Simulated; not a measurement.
# Charge state +1 of P_Ca in CaO (Fm-3m)

Aim: the structure, spin and electronic states of P_Ca in CaO (Fm-3m) with charge +1. The model is a cell of 54 host atoms with 1 Ca taken out and 1 P put in.

Calculated with an electronic-structure code; plane-wave PAW DFT, r2SCAN; relaxation and single points of a defect supercell at fixed charge in a uniform background.

## 1. Set-up

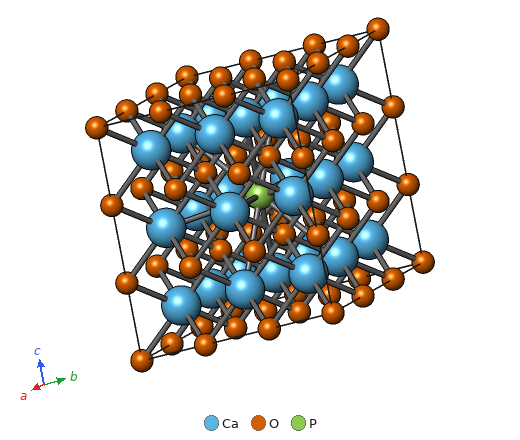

The cell as given, slightly off an axis (calcium blue, oxygen orange, phosphorus green). Bonds to atoms that aren't drawn are left out. Some periodic images of atoms are drawn too.

The cell holds 54 atoms: 26 Ca, 27 O and 1 P. Cell: a = 10.173 Å, b = 10.173 Å, c = 10.173 Å, α = 60.0°, β = 60.0°, γ = 60.0°. It derives from CaO (space group Fm-3m). Nearest the centre at fractional (0.667, 0.667, 0.333): P51 at 0.00 Å, O28 at 2.40 Å, O44 at 2.40 Å, O32 at 2.40 Å, O34 at 2.40 Å, O46 at 2.40 Å, O50 at 2.40 Å, Ca21 at 3.39 Å. The cell carries charge +1.

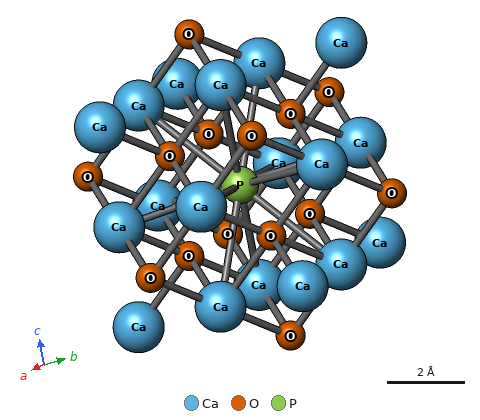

The atoms within 5 Å of the centre.

Screening for the image-charge correction: ε∞ = 3.85, ε0 = 16.67, computed on the host (DFPT, PBEsol, on the r2SCAN cell), and a cell off the functional's own equilibrium shifts the ionic part.

The cell's shortest repeat is 10.2 Å.

## 2. Relaxation, r2SCAN

Each atom starts 0.05 Å or so off its site in a random direction: a symmetric start keeps its symmetry, and would miss off-centre moves and Jahn–Teller distortions. Forces are taken at one point at (¼, ¼, ¼). The cell holds 1 electron fewer than the neutral one, with a uniform background that keeps it neutral on the whole.

Contents of qp1.relax/input.yaml:

```yaml
crystal:
  lattice:
    - [0.0, 7.19307716, 7.19307716]
    - [7.19307716, 0.0, 7.19307716]
    - [7.19307716, 7.19307716, 0.0]
  atoms:
    - { symbol: Ca, position: [0.0, 0.0, 0.0] }
    - { symbol: O, position: [0.16666667, 0.16666667, 0.16666667] }
    - { symbol: Ca, position: [0.0, 0.0, 0.33333333] }
    - { symbol: O, position: [0.16666667, 0.16666667, 0.5] }
    - { symbol: Ca, position: [0.0, 0.0, 0.66666667] }
    - { symbol: O, position: [0.16666667, 0.16666667, 0.83333333] }
    - { symbol: Ca, position: [0.0, 0.33333333, 0.0] }
    - { symbol: O, position: [0.16666667, 0.5, 0.16666667] }
    - { symbol: Ca, position: [0.0, 0.33333333, 0.33333333] }
    - { symbol: O, position: [0.16666667, 0.5, 0.5] }
    - { symbol: Ca, position: [0.0, 0.33333333, 0.66666667] }
    - { symbol: O, position: [0.16666667, 0.5, 0.83333333] }
    - { symbol: Ca, position: [0.0, 0.66666667, 0.0] }
    - { symbol: O, position: [0.16666667, 0.83333333, 0.16666667] }
    - { symbol: Ca, position: [0.0, 0.66666667, 0.33333333] }
    - { symbol: O, position: [0.16666667, 0.83333333, 0.5] }
    - { symbol: Ca, position: [0.0, 0.66666667, 0.66666667] }
    - { symbol: O, position: [0.16666667, 0.83333333, 0.83333333] }
    - { symbol: Ca, position: [0.33333333, 0.0, 0.0] }
    - { symbol: O, position: [0.5, 0.16666667, 0.16666667] }
    - { symbol: Ca, position: [0.33333333, 0.0, 0.33333333] }
    - { symbol: O, position: [0.5, 0.16666667, 0.5] }
    - { symbol: Ca, position: [0.33333333, 0.0, 0.66666667] }
    - { symbol: O, position: [0.5, 0.16666667, 0.83333333] }
    - { symbol: Ca, position: [0.33333333, 0.33333333, 0.0] }
    - { symbol: O, position: [0.5, 0.5, 0.16666667] }
    - { symbol: Ca, position: [0.33333333, 0.33333333, 0.33333333] }
    - { symbol: O, position: [0.5, 0.5, 0.5] }
    - { symbol: Ca, position: [0.33333333, 0.33333333, 0.66666667] }
    - { symbol: O, position: [0.5, 0.5, 0.83333333] }
    - { symbol: Ca, position: [0.33333333, 0.66666667, 0.0] }
    - { symbol: O, position: [0.5, 0.83333333, 0.16666667] }
    - { symbol: Ca, position: [0.33333333, 0.66666667, 0.33333333] }
    - { symbol: O, position: [0.5, 0.83333333, 0.5] }
    - { symbol: Ca, position: [0.33333333, 0.66666667, 0.66666667] }
    - { symbol: O, position: [0.5, 0.83333333, 0.83333333] }
    - { symbol: Ca, position: [0.66666667, 0.0, 0.0] }
    - { symbol: O, position: [0.83333333, 0.16666667, 0.16666667] }
    - { symbol: Ca, position: [0.66666667, 0.0, 0.33333333] }
    - { symbol: O, position: [0.83333333, 0.16666667, 0.5] }
    - { symbol: Ca, position: [0.66666667, 0.0, 0.66666667] }
    - { symbol: O, position: [0.83333333, 0.16666667, 0.83333333] }
    - { symbol: Ca, position: [0.66666667, 0.33333333, 0.0] }
    - { symbol: O, position: [0.83333333, 0.5, 0.16666667] }
    - { symbol: Ca, position: [0.66666667, 0.33333333, 0.33333333] }
    - { symbol: O, position: [0.83333333, 0.5, 0.5] }
    - { symbol: Ca, position: [0.66666667, 0.33333333, 0.66666667] }
    - { symbol: O, position: [0.83333333, 0.5, 0.83333333] }
    - { symbol: Ca, position: [0.66666667, 0.66666667, 0.0] }
    - { symbol: O, position: [0.83333333, 0.83333333, 0.16666667] }
    - { symbol: P, position: [0.66666667, 0.66666667, 0.33333333] }
    - { symbol: O, position: [0.83333333, 0.83333333, 0.5] }
    - { symbol: Ca, position: [0.66666667, 0.66666667, 0.66666667] }
    - { symbol: O, position: [0.83333333, 0.83333333, 0.83333333] }
  host:
    repeats: [3, 3, 3]
    atoms:
      - { symbol: Ca, position: [0.0, 0.0, 0.0] }
      - { symbol: O, position: [0.5, 0.5, 0.5] }
total_charge: 1
basis:
  ecutwfc: 500
  xc_grid: 2
hamiltonian:
  xc: r2scan
  pseudopotentials: { kind: paw, paw: { folder: soft_1 } }
kpoints:
  mp_grid: { grid: [1, 1, 1], shift: [0.25, 0.25, 0.25] }
scf:
  occupations: { method: fixed }
  max_iter: 100
output:
  forces: true
  charged_corrections:
    epsilon: 3.85
    static_epsilon: 16.67
    defect_position: [0.666667, 0.666667, 0.333333]
relax:
  f_tol: 0.02
  max_steps: 80
  random_displacement: { amplitude: 0.05, seed: 7104 }
checkpoint:
  write: "../qp1.relax.run"
  compress: false
  write_wavefunctions: true
  write_every: 100000
```

The run is started by

```
> dft run input.yaml --threads 4 --pin off --max-ram 15073MiB --backend cpu --events-out ev --progress --plain --runs-dir out
```

Numbers of over 12 decimals in the logs are rounded to 6 here.

The program printed:

```text
[... repeated set-up lines and file paths are left out, and long positions are rounded to six places ...]
Engine: dft, aarch64-unknown-linux-gnu
Pseudopotentials: kind: paw
Pseudopotential: Ca, paw, valence charge 10, recommended cutoff 500 eV (meta_gga), soft_1/Ca.paw
Pseudopotential: O, paw, valence charge 6, recommended cutoff 500 eV (meta_gga), soft_1/O.paw
Pseudopotential: P, paw, valence charge 5, recommended cutoff 500 eV (meta_gga), soft_1/P.paw
Functional definition: r2SCAN
  parameter k0 = 0.174
  parameter k1 = 0.065
  parameter a1 = 4.9479
  exchange = r2scan_x(k0 = k0, k1 = k1, a1 = a1)
  correlation = r2scan_c
Crystal: 54 atoms, lattice volume = 744.345 Å³
Basis set: ecut = 500 eV, 18883 PW (Γ), exchange–correlation on 150×150×150 points (8 copies of the dense FFT grid, shifted against one another)
Bands: 267, of which v1, the nominal top of the filled ones, is band 213 counted from 1 (212 counted from 0)
Symmetry: 1 space group operations
k-points: 1
Non-local potential: Ca, projectors of the file, l = 0: 3, l = 1: 2, l = 2: 2
Non-local potential: O, projectors of the file, l = 0: 2, l = 1: 2, l = 2: 1
Non-local potential: P, projectors of the file, l = 0: 2, l = 1: 2, l = 2: 1
PAW form: soft (Blöchl's): semilocal exchange-correlation on the pseudo side does not see the compensation charge
PAW frozen core: Ca, regenerated for the run's functional (the file was generated under x = pbe(κ = 0.804, μ = 0.219515), c = pbe(β = 0.066725))
PAW frozen core: O, regenerated for the run's functional (the file was generated under x = pbe(κ = 0.804, μ = 0.219515), c = pbe(β = 0.066725))
PAW frozen core: P, regenerated for the run's functional (the file was generated under x = pbe(κ = 0.804, μ = 0.219515), c = pbe(β = 0.066725))
PAW one-centre angular grid: Ca, 302 points (default); XC on 160 Gauss nodes
PAW one-centre angular grid: O, 302 points (default); XC on 160 Gauss nodes
PAW one-centre angular grid: P, 302 points (default); XC on 160 Gauss nodes
Initial density: superposition of atomic densities (chi_scale 0.1, normalization cell, long waves kept (reshape's long-wave potential 0.26 eV rms))
Initial wavefunctions: pseudopotential atomic-orbital guess
Functional: x = r2scan, c = r2scan; τ floored in thin density (d = 2e-4 eV/Å³)
SCF iter   1: F=—  HF=-63593.289102 eV  |F-HF|=—  |Δ(HF+E_count)|=         —  Δρ=8.84e-2  dr2=8.17e1  dr2_τ=1.45e0  ethr=3.10e-3  ⟨swp⟩=5.0  Hψ=818  notcnv=0  defer=54
preconditioner: auto → Resta (q_TF=auto, 2.486 Å⁻¹)  ε∞=3.1  [insulator: Δε(μ)=1.459 eV  Ē_g=18.217 eV  n_scr=180 (ndim 8)  ℏωp=26.3 eV  f_vac=0.000  ε∞_Penn≈3.1]
SCF iter   2: F=—  HF=-63579.697115 eV  |F-HF|=—  |Δ(HF+E_count)|=    1.36e1  Δρ=3.78e-2  dr2=1.43e1  dr2_τ=1.56e0  ethr=3.10e-3  ⟨swp⟩=5.0  Hψ=526  notcnv=0  defer=53
SCF iter   3: F=—  HF=-63578.640136 eV  |F-HF|=—  |Δ(HF+E_count)|=    1.06e0  Δρ=1.95e-2  dr2=2.45e0  dr2_τ=3.22e-1  ethr=3.10e-3  ⟨swp⟩=3.0  Hψ=409  notcnv=0  defer=52
SCF iter   4: F=—  HF=-63579.145352 eV  |F-HF|=—  |Δ(HF+E_count)|=   5.05e-1  Δρ=8.19e-3  dr2=4.28e-1  dr2_τ=3.68e-2  ethr=5.76e-4  ⟨swp⟩=4.0  Hψ=390  notcnv=0  defer=50
SCF iter   5: F=—  HF=-63579.258294 eV  |F-HF|=—  |Δ(HF+E_count)|=   1.13e-1  Δρ=4.05e-3  dr2=1.15e-1  dr2_τ=1.42e-2  ethr=1.01e-4  ⟨swp⟩=3.0  Hψ=398  notcnv=0  defer=52
SCF iter   6: F=—  HF=-63579.243586 eV  |F-HF|=—  |Δ(HF+E_count)|=   1.47e-2  Δρ=1.19e-3  dr2=8.85e-3  dr2_τ=1.05e-3  ethr=2.71e-5  ⟨swp⟩=3.0  Hψ=334  notcnv=0  defer=52
SCF iter   7: F=—  HF=-63579.246073 eV  |F-HF|=—  |Δ(HF+E_count)|=   2.49e-3  Δρ=5.38e-4  dr2=1.76e-3  dr2_τ=2.25e-4  ethr=2.08e-6  ⟨swp⟩=3.0  Hψ=380  notcnv=0  defer=52
SCF iter   8: F=—  HF=-63579.246267 eV  |F-HF|=—  |Δ(HF+E_count)|=   1.94e-4  Δρ=1.61e-4  dr2=1.01e-4  dr2_τ=2.14e-5  ethr=4.14e-7  ⟨swp⟩=2.0  Hψ=332  notcnv=0  defer=52
SCF iter   9: F=-63579.246327 eV  HF=-63579.246325 eV  |F-HF|=1.68e-6  |Δ(HF+E_count)|=   5.80e-5  Δρ=3.68e-5  dr2=5.93e-6  dr2_τ=8.58e-7  ethr=2.35e-9  ⟨swp⟩=3.0  Hψ=1027  notcnv=0
SCF 1 converged in 9 iterations: F = -63579.246327 eV  dr2 = 5.93e-6
  greatest PAW one-centre occupation: 0.995 electrons in one spin orbital (limit 2), on the Ca atom at site 14 (counted from 0), in its partial waves of l = 0
relax step   1: F+E_penalty+E_count = -63579.24632663 eV  Δ(F+E_penalty+E_count) = +0.000e0 eV  max|allowed force component| = 1.474e0 eV/Å  Δτ_max = 0.0000 Å  (9 SCF iters, dr2 threshold 1.00e-5 eV, accepted)
[... the SCF cycles and remarks between the steps are left out from here to the last step ...]
relax step   2: F+E_penalty+E_count = -63579.70598534 eV  Δ(F+E_penalty+E_count) = -4.597e-1 eV  max|allowed force component| = 9.860e-1 eV/Å  Δτ_max = 0.1944 Å  (7 SCF iters, dr2 threshold 1.00e-4 eV, accepted)
relax step   3: F+E_penalty+E_count = -63580.23937815 eV  Δ(F+E_penalty+E_count) = -5.334e-1 eV  max|allowed force component| = 3.605e-1 eV/Å  Δτ_max = 0.0703 Å  (6 SCF iters, dr2 threshold 6.08e-5 eV, accepted)
relax step   4: F+E_penalty+E_count = -63580.32154793 eV  Δ(F+E_penalty+E_count) = -8.217e-2 eV  max|allowed force component| = 4.840e-1 eV/Å  Δτ_max = 0.0370 Å  (6 SCF iters, dr2 threshold 1.74e-5 eV, accepted)
relax step   5: F+E_penalty+E_count = -63580.62614634 eV  Δ(F+E_penalty+E_count) = -3.046e-1 eV  max|allowed force component| = 1.199e0 eV/Å  Δτ_max = 0.1921 Å  (7 SCF iters, dr2 threshold 3.13e-5 eV, accepted)
relax step   6: F+E_penalty+E_count = -63580.37354415 eV  Δ(F+E_penalty+E_count) = +2.526e-1 eV  max|allowed force component| = 7.985e0 eV/Å  Δτ_max = 0.1904 Å  (7 SCF iters, dr2 threshold 1.00e-4 eV, rejected (line search))
relax step   7: F+E_penalty+E_count = -63581.10895421 eV  Δ(F+E_penalty+E_count) = -4.828e-1 eV  max|allowed force component| = 1.042e0 eV/Å  Δτ_max = 0.0928 Å  (9 SCF iters, accepted)
relax step   8: F+E_penalty+E_count = -63581.66602058 eV  Δ(F+E_penalty+E_count) = -5.571e-1 eV  max|allowed force component| = 9.946e-1 eV/Å  Δτ_max = 0.0976 Å  (6 SCF iters, dr2 threshold 1.00e-4 eV, accepted)
relax step   9: F+E_penalty+E_count = -63582.23684506 eV  Δ(F+E_penalty+E_count) = -5.708e-1 eV  max|allowed force component| = 6.638e-1 eV/Å  Δτ_max = 0.1500 Å  (6 SCF iters, dr2 threshold 1.00e-4 eV, accepted)
relax step  10: F+E_penalty+E_count = -63582.46254791 eV  Δ(F+E_penalty+E_count) = -2.257e-1 eV  max|allowed force component| = 1.343e-1 eV/Å  Δτ_max = 0.1252 Å  (6 SCF iters, dr2 threshold 1.00e-4 eV, accepted)
relax step  11: F+E_penalty+E_count = -63582.43446367 eV  Δ(F+E_penalty+E_count) = +2.808e-2 eV  max|allowed force component| = 3.953e-1 eV/Å  Δτ_max = 0.0530 Å  (7 SCF iters, dr2 threshold 1.13e-6 eV, rejected (line search))
relax step  12: F+E_penalty+E_count = -63582.46425523 eV  Δ(F+E_penalty+E_count) = -1.707e-3 eV  max|allowed force component| = 2.052e-2 eV/Å  Δτ_max = 0.0083 Å  (8 SCF iters, accepted)
relax step  13: F+E_penalty+E_count = -63582.46440968 eV  Δ(F+E_penalty+E_count) = -1.544e-4 eV  max|allowed force component| = 2.564e-2 eV/Å  Δτ_max = 0.0044 Å  (6 SCF iters, accepted)
SCF iter   1: F=—  HF=-63582.462992 eV  |F-HF|=—  |Δ(HF+E_count)|=         —  Δρ=1.50e-4  dr2=1.60e-4  dr2_τ=1.39e-3  ethr=3.48e-7  ⟨swp⟩=5.0  Hψ=552  notcnv=0  defer=52
SCF iter   2: F=—  HF=-63582.463231 eV  |F-HF|=—  |Δ(HF+E_count)|=   2.39e-4  Δρ=6.63e-5  dr2=2.71e-5  dr2_τ=3.99e-6  ethr=3.75e-8  ⟨swp⟩=2.0  Hψ=491  notcnv=0  defer=52
SCF iter   3: F=—  HF=-63582.464656 eV  |F-HF|=—  |Δ(HF+E_count)|=   1.43e-3  Δρ=3.08e-5  dr2=5.81e-6  dr2_τ=9.76e-7  ethr=6.36e-9  ⟨swp⟩=3.0  Hψ=406  notcnv=0  defer=52
SCF iter   4: F=—  HF=-63582.464656 eV  |F-HF|=—  |Δ(HF+E_count)|=   2.79e-7  Δρ=8.70e-6  dr2=3.27e-7  dr2_τ=5.46e-8  ethr=1.36e-9  ⟨swp⟩=3.0  Hψ=332  notcnv=0  defer=52
SCF iter   5: F=-63582.464656 eV  HF=-63582.464656 eV  |F-HF|=2.72e-8  |Δ(HF+E_count)|=   1.87e-7  Δρ=2.71e-6  dr2=4.86e-8  dr2_τ=8.09e-9  ethr=2.35e-11  ⟨swp⟩=5.0  Hψ=780  notcnv=0
SCF 14 converged in 5 iterations: F = -63582.464656 eV  dr2 = 4.86e-8
relax step  14: F+E_penalty+E_count = -63582.46465623 eV  Δ(F+E_penalty+E_count) = -2.466e-4 eV  max|allowed force component| = 2.478e-3 eV/Å  Δτ_max = 0.0018 Å  (5 SCF iters, accepted)
NSCF: frozen V_eff on 1 k-points
the band table was solved once a step of the walk had ended and its energy, with any forces and stress, was formed, with the checks that follow a solve (1223 applications of the Hamiltonian). They found nothing against the state; [...]
iter 1 solved again at ethr=1.15e-11 eV; its pass at ethr=3.10e-3 eV (dr2=4.89e-8 eV) is discarded
SCF iter   1: F=—  HF=-63582.464656 eV  |F-HF|=—  |Δ(HF+E_count)|=         —  Δρ=2.71e-6  dr2=4.87e-8  dr2_τ=8.09e-9  ethr=1.15e-11  ⟨swp⟩=1.0  Hψ=745  notcnv=0
SCF iter   2: F=-63582.464656 eV  HF=-63582.464656 eV  |F-HF|=1.38e-10  |Δ(HF+E_count)|=   3.28e-9  Δρ=1.04e-6  dr2=7.06e-9  dr2_τ=1.45e-9  ethr=1.14e-11  ⟨swp⟩=4.0  Hψ=608  notcnv=0
SCF 15 converged in 2 iterations: F = -63582.464656 eV  dr2 = 7.06e-9
NSCF: frozen V_eff on 1 k-points
the band table was solved once a step of the walk had ended and its energy, with any forces and stress, was formed, with the checks that follow a solve (877 applications of the Hamiltonian). They found nothing against the state; [...]
SCF converged after 2 iterations
Free energy (F): -63582.464656 eV
Harris-Foulkes:  -63582.464656 eV  (|F-HF|=1.38e-10)
Internal energy: -63582.464656 eV  (E = F + TS)
E sigma→0 (E₀):  -63582.464656 eV
Fermi energy:    8.635013 eV
--- Per-component energies (eV) ---
  E_band       = -2980.065464
  E_kinetic    = 11329.635422
  E_local      = -23952.390722  (includes V_loc(G=0)·N_el)
  E_nonlocal   = 3754.641808
  E_hartree    = 8011.354149
  E_xc         = -5336.883866
  E_vxc        = -7570.542333  (∫ρ·V_xc dr)
  E_paw        = -27660.664916  (= ΣΔE_a)
  E_vpaw       = -3029.409375  (= ΣTr[D̂ρ^β])
  E_aug_tail   = 0.007228  (compensation charges beyond the density's cutoff)
  E_vtau       = 465.285299  (kinetic-family band-sum trace: ∫τ·v_τ [+ j·A + Jᵃ·Aᵃ] dr)
  E_ewald      = -29721.473203
  E_core_change = -6.690557  (= ΣΔE_core)
  E_smearing   = -0.000000  (= −TS)
  E_closure    = 0.000000  (closes the sum)
  E_deformation_potential = 19.063203  (in the stress; not in F)
  Σ components = -63582.464656   (vs F -63582.464656, Δ=0.00e0)
--- Forces (eV/Å), atoms counted from 1 ---
  atom   1  Ca    -0.00065534    -0.00068722     0.00112612
  atom   2  O     -0.00105935    -0.00073568     0.00018388
  [... 25 atoms left out ...]
  atom  28  O     -0.00068713    -0.00074561    -0.00083848
  [... 3 atoms left out ...]
  atom  32  O     -0.00071012    -0.00209914    -0.00020312
  atom  33  Ca     0.00011533    -0.00026611    -0.00054912
  atom  34  O      0.00050817     0.00005815     0.00033594
  atom  35  Ca    -0.00006953    -0.00109874     0.00046718
  [... 8 atoms left out ...]
  atom  44  O     -0.00164713    -0.00061126    -0.00053604
  atom  45  Ca     0.00022578    -0.00005479     0.00012690
  atom  46  O      0.00006096     0.00097498     0.00072855
  [... 3 atoms left out ...]
  atom  50  O     -0.00040559    -0.00051346     0.00240069
  atom  51  P      0.00091161     0.00197682    -0.00158274
  [... 3 atoms left out ...]
  max |Σ_I F_I| component: 1.84e-2 eV/Å
--- Charged-cell corrections in eV (Makov–Payne, q = +1.000 e, ε = 16.670) ---
  F (periodic)     = -63582.464656  (uncorrected; the corrections below are reported, never added to it)
  E_corr1          = +0.137647  (monopole, q²α_M/2εL)
  F Makov-Payne    = -63582.327009  (F + E_corr1; no measured alignment; for a localised charge, not one spread in a band: unchecked)
  no potential alignment in this run, which stands beside a crystal: run the host's input off dft write-host-input, and read the two finished runs by dft place-levels (neither reads a slab, a wire or a sheet, whose cell leaves a vacuum)
--- Band table (eV) ---
  k-point 0: bands = ["-31.9319", "-31.8992", "-31.8960", "-31.6956", [... 259 left out ...] "15.6903", "15.7370", "15.7760", "15.7981"]
--- Relaxed structure (14 steps of the walk, 12 accepted, 0 SCFs on fresh bases) ---
  F+E_penalty+E_count = -63582.46465623 eV   max|allowed force component| = 2.478e-3 eV/Å
  atoms:
    - { symbol: Ca, position: [0.002220, 0.002239, -0.000245] }
    - { symbol: O, position: [0.166337, 0.166370, 0.167837] }
    [... 25 atoms left out ...]
    - { symbol: O, position: [0.483006, 0.483020, 0.514819] }
    [... 3 atoms left out ...]
    - { symbol: O, position: [0.547217, 0.803364, 0.179271] }
    - { symbol: Ca, position: [0.334735, 0.656704, 0.341423] }
    - { symbol: O, position: [0.482686, 0.852157, 0.514662] }
    - { symbol: Ca, position: [0.344504, 0.666731, 0.654645] }
    [... 8 atoms left out ...]
    - { symbol: O, position: [0.803337, 0.547249, 0.179268] }
    - { symbol: Ca, position: [0.656685, 0.334744, 0.341425] }
    - { symbol: O, position: [0.852122, 0.482707, 0.514665] }
    [... 3 atoms left out ...]
    - { symbol: O, position: [0.803339, 0.803365, 0.178751] }
    - { symbol: P, position: [0.687140, 0.687175, 0.271559] }
    [... 3 atoms left out ...]
```

Run time: 4.1 min. Hardware: 4 threads of Arm Neoverse V1, shared host; peak memory 1.9 GiB; 16 min of CPU time.

(Continued in part 2 of 2.)

[Logs are printed without paths, hosts, clocks, repeated set-up lines and the standing remarks that a program may print on its own settings, such as how far it seeks lower states.]

[Hosts, paths, dates, database ids (printed as entryN), source tags and the programs' standing remarks are cut or masked in the printed files.]

[A defect's name tells the site on which it was built; relaxed atoms can leave that site.]

[For some hosts the program warned that the k-mesh of the response run may be too coarse for force constants and the static dielectric constant; such warnings are not shown here.]
